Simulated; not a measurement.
**Run report: W8HC8O, geometry relaxation (part 3 of 3)**

The same run, continued: W8HC8O (slab, 18 atoms in the cell); DFT PBEsol, scalar-relativistic, plane waves, PAW, PAW set soft_1, no spin polarisation; cutoff 420 eV, 5×5×1 k-mesh, Gaussian smearing of 0.1 eV. The structure derives from an entry of the Crystallography Open Database. The input holds or restrains some coordinates. It belongs to a series of runs on one base structure; here: end point A relaxed.

Geometry of the input (Å; fractional positions):
```
5.7309  0.0000  0.0000
-2.8654  4.9631  0.0000
0.0000  0.0000  15.2164
W  0.0000  0.0000  0.0657
C  0.3333  0.1667  0.1581
W  0.0000  0.0000  0.2504
C  0.3333  0.1667  0.3428
W  -0.0000  0.5000  0.0657
C  0.3333  0.6667  0.1581
W  -0.0000  0.5000  0.2504
C  0.3333  0.6667  0.3428
W  0.5000  0.0000  0.0657
C  0.8333  0.1667  0.1581
W  0.5000  0.0000  0.2504
C  0.8333  0.1667  0.3428
W  0.5000  0.5000  0.0657
C  0.8333  0.6667  0.1581
W  0.5000  0.5000  0.2504
C  0.8333  0.6667  0.3428
O  0.8290  0.9077  0.3934
H  0.7708  0.8645  0.4545
```

Trajectory as extended XYZ, continued:
```
18
Lattice="5.7309 0.0000 0.0000 -2.8654 4.9631 0.0000 0.0000 0.0000 15.2164" Properties=species:S:1:pos:R:3:forces:R:3 step=8 energy=-84595.48263
W     0.0000    0.0000    1.0000   -0.1276  -0.0235  -0.4703
C     1.4522    0.8395    2.2856   -0.0910  -0.0566   0.1072
W     0.0144    0.0251    3.7673   -0.2067   0.2235   0.4645
C     1.3859    0.8187    4.9526    0.0673   0.2229   0.0051
W    -1.4327    2.4815    1.0000   -0.1193   0.1006   0.4536
C    -0.0208    3.3005    2.3531    0.0035   0.0196  -0.1867
W    -1.4558    2.4969    3.9142    0.0666  -0.6091  -0.0191
C    -0.0193    3.2902    5.0263    0.0339   0.0552  -0.1119
W     2.8654    0.0000    1.0000    0.1190  -0.1192   0.0524
C     4.2867    0.8455    2.3305    0.0039   0.0179  -0.1788
W     2.8526   -0.0041    3.8562    0.2364   0.1012   0.2389
C     4.3231    0.7354    5.0109   -0.6485   1.4322  -1.0374
W     1.4327    2.4815    1.0000   -0.0589   0.2583   0.0799
C     2.8711    3.3044    2.3412   -0.0353   0.0484   0.0092
W     1.4107    2.4902    3.8513   -0.0183  -0.0443   0.0210
C     2.7226    3.4659    5.1308   -0.3119   0.1645   0.8602
O     2.3615    4.0698    6.3574    0.2077  -2.0891  -0.1922
H     1.4690    3.6472    6.5763    0.8804   0.2990  -0.0945
18
Lattice="5.7309 0.0000 0.0000 -2.8654 4.9631 0.0000 0.0000 0.0000 15.2164" Properties=species:S:1:pos:R:3:forces:R:3 step=10 energy=-84596.26883
W     0.0000    0.0000    1.0000   -0.1280  -0.0327  -0.2058
C     1.4349    0.8340    2.3025   -0.0531   0.0045   0.0697
W    -0.0163    0.0527    3.8166   -0.1462  -0.1977   0.1229
C     1.3903    0.8571    4.9636   -0.0623   0.0629   0.0803
W    -1.4327    2.4815    1.0000   -0.2157   0.2455   0.1305
C    -0.0165    3.3111    2.3305    0.0457   0.0225  -0.1399
W    -1.4524    2.5115    3.8659   -0.3600   0.3965  -0.0813
C    -0.0289    3.3142    5.0043   -0.0166   0.2218  -0.0277
W     2.8654    0.0000    1.0000   -0.0340   0.0027   0.0217
C     4.2884    0.8463    2.3151    0.0390  -0.0328  -0.0252
W     2.8448    0.0169    3.8586   -0.1320  -0.0403  -0.0672
C     4.2710    0.8804    4.9544    0.1677  -0.0566   0.2246
W     1.4327    2.4815    1.0000   -0.0291   0.2220  -0.0163
C     2.8593    3.3213    2.3466   -0.0599   0.0227   0.0042
W     1.3938    2.4969    3.8389    0.1101   0.1137  -0.0452
C     2.7306    3.4026    5.1325    0.2518   0.1276   0.9524
O     2.5262    3.7300    6.4500   -0.1637  -1.1918  -1.0358
H     1.5335    3.6035    6.5644    0.7853   0.1099   0.0367
18
Lattice="5.7309 0.0000 0.0000 -2.8654 4.9631 0.0000 0.0000 0.0000 15.2164" Properties=species:S:1:pos:R:3:forces:R:3 step=11 energy=-84596.47506
W     0.0000    0.0000    1.0000   -0.0662  -0.1017  -0.1505
C     1.4353    0.8296    2.3073   -0.0230   0.0093   0.0469
W    -0.0019    0.0292    3.8250   -0.1931  -0.0130   0.0227
C     1.4024    0.8465    4.9667   -0.0143   0.0274   0.0542
W    -1.4327    2.4815    1.0000   -0.1536   0.1568   0.0919
C    -0.0089    3.3102    2.3243    0.0551   0.0067  -0.0673
W    -1.4317    2.4920    3.8580   -0.3749   0.3298  -0.0575
C    -0.0137    3.3032    4.9965    0.0541   0.1568   0.0368
W     2.8654    0.0000    1.0000    0.0001  -0.0045   0.0196
C     4.2937    0.8386    2.3156    0.0631  -0.0433  -0.0031
W     2.8595    0.0062    3.8596   -0.0867  -0.0093  -0.0252
C     4.2978    0.8596    4.9626    0.1208  -0.0786   0.1425
W     1.4327    2.4815    1.0000    0.0418   0.1547  -0.0221
C     2.8635    3.3168    2.3469   -0.0250  -0.0247  -0.0282
W     1.4097    2.4844    3.8382    0.0843   0.0717  -0.0641
C     2.7955    3.3462    5.1255    0.2587   0.0433   0.3655
O     2.6586    3.5802    6.4456   -0.1635  -0.7588  -0.4800
H     1.6756    3.5246    6.5968    0.4204   0.0782   0.1168
18
Lattice="5.7309 0.0000 0.0000 -2.8654 4.9631 0.0000 0.0000 0.0000 15.2164" Properties=species:S:1:pos:R:3:forces:R:3 step=13 energy=-84596.63143
W     0.0000    0.0000    1.0000   -0.0006  -0.1544  -0.0847
C     1.4331    0.8269    2.3135   -0.0061  -0.0356   0.0620
W     0.0032   -0.0009    3.8421    0.0168   0.1000  -0.1229
C     1.4086    0.8292    4.9735    0.0361   0.0034   0.0117
W    -1.4327    2.4815    1.0000   -0.0686   0.0389  -0.0489
C    -0.0001    3.3121    2.3129    0.0345  -0.0179   0.0852
W    -1.4141    2.4720    3.8421   -0.0925   0.0614  -0.0513
C     0.0059    3.2896    4.9864   -0.0045  -0.0315   0.0530
W     2.8654    0.0000    1.0000    0.0221   0.0216   0.0222
C     4.3024    0.8283    2.3153   -0.0150  -0.0562   0.0618
W     2.8709   -0.0064    3.8651    0.0037   0.0770  -0.0742
C     4.3278    0.8333    4.9760   -0.0749  -0.0358   0.0538
W     1.4327    2.4815    1.0000    0.0984   0.0504  -0.0856
C     2.8638    3.3089    2.3359    0.0355  -0.0385   0.1462
W     1.4260    2.4691    3.8404   -0.0595   0.0021  -0.1604
C     2.8752    3.2663    5.1202    0.0672  -0.0307   0.0273
O     2.8520    3.2464    6.4494    0.1030   0.0003   0.0340
H     1.9323    3.4359    6.7324   -0.0967   0.0455   0.0696
18
Lattice="5.7309 0.0000 0.0000 -2.8654 4.9631 0.0000 0.0000 0.0000 15.2164" Properties=species:S:1:pos:R:3:forces:R:3 step=15 energy=-84596.63280 accepted=F
W     0.0000    0.0000    1.0000   -0.0148  -0.1554  -0.0426
C     1.4305    0.8276    2.3166    0.0045  -0.0019  -0.0222
W    -0.0022    0.0085    3.8399    0.0220  -0.0077   0.0100
C     1.4053    0.8399    4.9708   -0.0030   0.0016  -0.0126
W    -1.4327    2.4815    1.0000   -0.0825   0.0453   0.0349
C     0.0009    3.3107    2.3163   -0.0092  -0.0079   0.0132
W    -1.4203    2.4751    3.8442   -0.0472   0.0217   0.0654
C     0.0018    3.2932    4.9868   -0.0178  -0.0152  -0.0371
W     2.8654    0.0000    1.0000   -0.0120   0.0136   0.0474
C     4.2988    0.8258    2.3170   -0.0021   0.0105   0.0128
W     2.8668   -0.0014    3.8633    0.0003   0.0030   0.0230
C     4.3141    0.8333    4.9834    0.0008   0.0224  -0.0341
W     1.4327    2.4815    1.0000    0.1131   0.0760  -0.0452
C     2.8640    3.3092    2.3448    0.0065  -0.0032  -0.0062
W     1.4217    2.4767    3.8384    0.0134  -0.0174   0.0099
C     2.8862    3.2828    5.1271   -0.2263   0.1170   0.1172
O     2.8425    3.2946    6.4563    0.3920  -0.1734   0.0286
H     1.9923    3.6661    6.7720   -0.1381   0.0706  -0.1637
18
Lattice="5.7309 0.0000 0.0000 -2.8654 4.9631 0.0000 0.0000 0.0000 15.2164" Properties=species:S:1:pos:R:3:forces:R:3 step=17 energy=-84596.63880
W     0.0000    0.0000    1.0000   -0.0321  -0.1505  -0.0205
C     1.4301    0.8278    2.3159    0.0008   0.0109   0.0206
W    -0.0036    0.0112    3.8415    0.0012  -0.0327  -0.0131
C     1.4047    0.8419    4.9700   -0.0032   0.0118   0.0425
W    -1.4327    2.4815    1.0000   -0.0960   0.0531   0.0310
C     0.0003    3.3106    2.3170    0.0028   0.0160  -0.0151
W    -1.4236    2.4789    3.8412   -0.0405   0.0048  -0.0223
C    -0.0072    3.2924    4.9831    0.0979   0.0530   0.0373
W     2.8654    0.0000    1.0000   -0.0034   0.0162   0.0558
C     4.2984    0.8267    2.3188   -0.0066  -0.0030  -0.0380
W     2.8645    0.0018    3.8634    0.0180  -0.0201  -0.0067
C     4.3130    0.8436    4.9794   -0.0121  -0.1005   0.0415
W     1.4327    2.4815    1.0000    0.1092   0.0932  -0.0243
C     2.8634    3.3106    2.3468   -0.0135   0.0007  -0.0504
W     1.4197    2.4793    3.8399    0.0234  -0.0044  -0.0018
C     2.8873    3.2836    5.1291   -0.0496   0.0371  -0.0523
O     2.8752    3.2791    6.4588   -0.0083   0.0097   0.0089
H     2.0154    3.6532    6.7560    0.0118   0.0046   0.0069
18
Lattice="5.7309 0.0000 0.0000 -2.8654 4.9631 0.0000 0.0000 0.0000 15.2164" Properties=species:S:1:pos:R:3:forces:R:3 step=18 energy=-84596.64036
W     0.0000    0.0000    1.0000   -0.0181  -0.1441  -0.0380
C     1.4309    0.8280    2.3164   -0.0026   0.0013  -0.0061
W    -0.0020    0.0100    3.8402    0.0019   0.0035   0.0019
C     1.4060    0.8416    4.9717   -0.0011  -0.0020  -0.0058
W    -1.4327    2.4815    1.0000   -0.0847   0.0491   0.0242
C     0.0006    3.3104    2.3169   -0.0024   0.0009   0.0036
W    -1.4225    2.4766    3.8429    0.0003  -0.0009   0.0065
C     0.0002    3.2926    4.9841   -0.0044  -0.0044  -0.0003
W     2.8654    0.0000    1.0000   -0.0100   0.0103   0.0487
C     4.2980    0.8262    2.3172   -0.0022   0.0021   0.0030
W     2.8659   -0.0002    3.8636   -0.0007   0.0005  -0.0041
C     4.3136    0.8360    4.9820    0.0030   0.0039   0.0008
W     1.4327    2.4815    1.0000    0.1094   0.0824  -0.0379
C     2.8636    3.3097    2.3441    0.0048  -0.0015   0.0017
W     1.4222    2.4777    3.8397    0.0022  -0.0006   0.0021
C     2.8879    3.2897    5.1267    0.0039  -0.0058  -0.0009
O     2.8791    3.2897    6.4569   -0.0125   0.0055   0.0008
H     2.0395    3.7060    6.7563    0.0132  -0.0003  -0.0002
18
Lattice="5.7309 0.0000 0.0000 -2.8654 4.9631 0.0000 0.0000 0.0000 15.2164" Properties=species:S:1:pos:R:3:forces:R:3 step=20 energy=-84596.64054
W     0.0000    0.0000    1.0000   -0.0180  -0.1421  -0.0389
C     1.4309    0.8282    2.3160    0.0002  -0.0008  -0.0008
W    -0.0016    0.0101    3.8400   -0.0005  -0.0031  -0.0016
C     1.4066    0.8417    4.9713    0.0025   0.0023  -0.0006
W    -1.4327    2.4815    1.0000   -0.0824   0.0484   0.0260
C     0.0006    3.3101    2.3172    0.0009  -0.0020   0.0010
W    -1.4224    2.4757    3.8432   -0.0028  -0.0004   0.0005
C     0.0006    3.2917    4.9836   -0.0025  -0.0037  -0.0034
W     2.8654    0.0000    1.0000   -0.0099   0.0071   0.0476
C     4.2976    0.8262    2.3172   -0.0005  -0.0012   0.0013
W     2.8663   -0.0006    3.8634   -0.0011   0.0030   0.0006
C     4.3137    0.8352    4.9829   -0.0021   0.0034   0.0014
W     1.4327    2.4815    1.0000    0.1126   0.0865  -0.0372
C     2.8641    3.3095    2.3440   -0.0006   0.0004   0.0027
W     1.4229    2.4777    3.8400   -0.0024  -0.0027  -0.0010
C     2.8904    3.2925    5.1266    0.0034   0.0089   0.0038
O     2.8843    3.2968    6.4568    0.0173  -0.0122  -0.0009
H     2.0697    3.7573    6.7586   -0.0141   0.0081  -0.0007
```

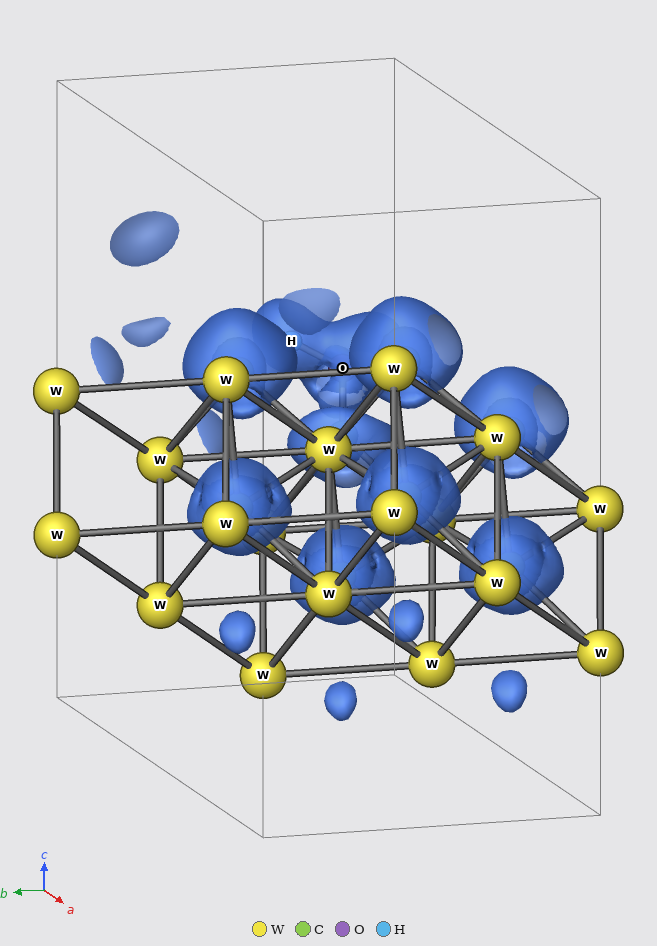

Isosurface of the electron localisation function at 0.7 (blue), seen at an oblique angle. Core shells and regions of very low density are left out. Sticks mark near contacts. Values along some short contacts: The plotted fields are those of the smooth pseudo-waves, so they aren't physical inside the PAW spheres.

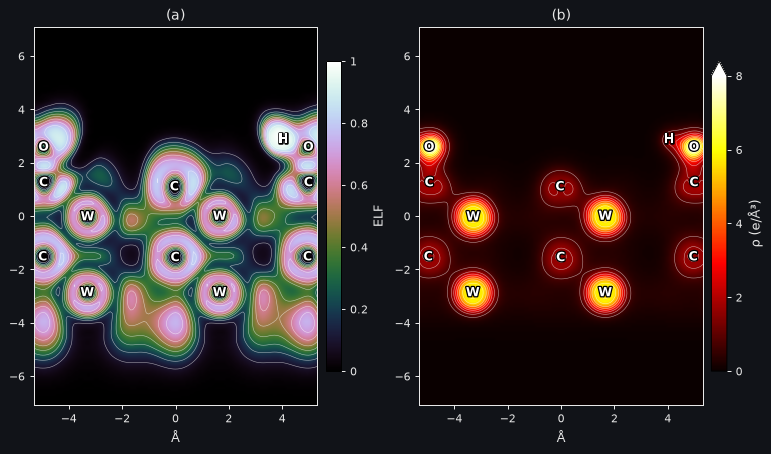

(a) ELF; (b) valence pseudo-density on the (110) plane of the calculation cell, a cut from vacuum to vacuum. Atoms in the plane: C, W, O and H. W–C (2.02 Å): ρ is about 1 e/Å³ halfway; the ELF is about 0.40 at the midpoint. W–W (2.84 Å): ρ is about 0.37 e/Å³ halfway; the ELF is about 0.35 at the midpoint; no shared electron pair. W–C (2.08 Å): ρ is about 0.91 e/Å³ halfway; the ELF is about 0.40 at the midpoint. The density dies away to nearly zero in the vacuum. The strong features right at W lie inside the PAW spheres (semicore, d or f shells) and say nothing about bonding.

Summary:

| quantity | value |
| --- | --- |
| outcome | converged under the restraints of the input |
| electrons treated | 151 |
| free energy | −84596.6405 eV |
| Fermi energy | 4.919 eV |
| final volume | 432.79 Å³ |
| largest force (length of the vector) at the end, held atoms and coordinates included | 0.148 eV/Å |
| hardware | 4 threads of Arm Neoverse V1, 24 GiB of memory available, shared host |
| wall time | 5.6 min (CPU time 22 min) |
| peak memory | 1.4 GiB |

Notes:

The program warns: the PAW datasets were made with another functional; the exchange-correlation potential is rough where the density is thin. Spin–orbit coupling is left out, which matters for W. The cell holds an odd number of electrons but the run has no spin polarisation.
